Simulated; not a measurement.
# EuRh₂Si₂: magnetic order against temperature

EuRh₂Si₂, tetragonal, space group I4/mmm (No. 139), with a = 4.097 Å and c = 10.237 Å. Classical Heisenberg spins (640 of them), simulated by Monte Carlo with exchange couplings computed with PBEsol with a Hubbard term (U − J = 6.0 eV on Eu, a chosen value on which the result depends).

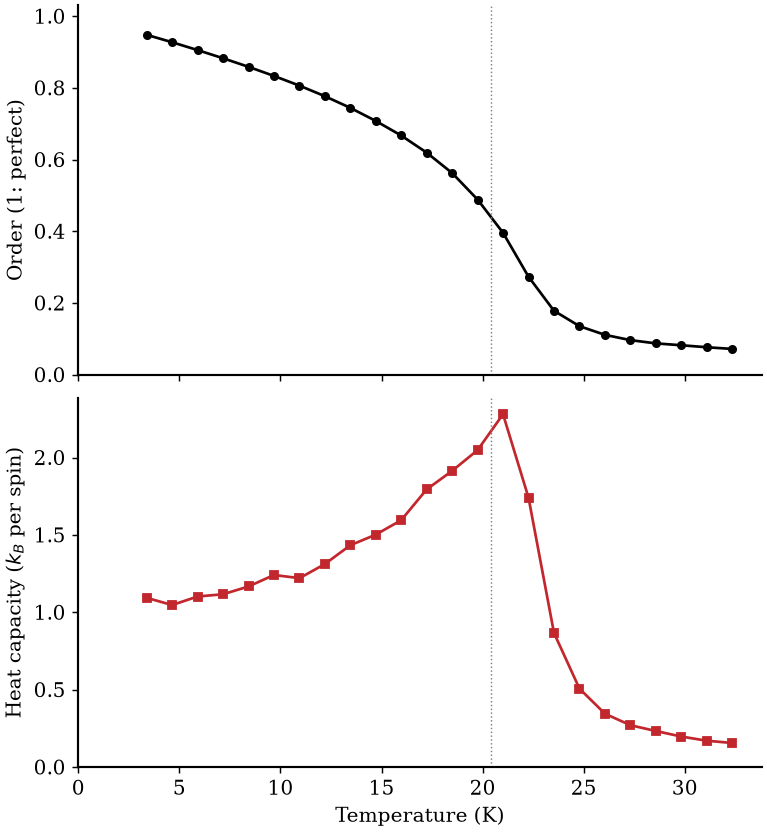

The heat capacity peaks near 20.4 K, where the ferromagnetic order breaks down; the grid of temperatures makes this uncertain by some 1.3 K. Mean-field theory with the same couplings puts the transition at 26 K, about 30 % higher, because it leaves out the fluctuations of neighbouring spins. Couplings and temperature belong to the order that was computed; the real material may order differently. Above the peak a little order remains because the simulated piece of crystal is finite, and the scatter of the points is statistical. Towards low temperature the heat capacity tends to one k_B per spin, not to zero: the spins are classical vectors.

The run says nothing on whether this crystal structure is the stable one.

Cost of the run (SCF, exchange couplings and bands, from a saved state, PBEsol+U, spin-polarised, EuSi2Rh2, 5 atoms, k-mesh 12×12×12, cutoff 420 eV): 48 min of wall time on 8 threads of Arm Neoverse V1, shared host. The earlier runs whose files it reads are not counted.
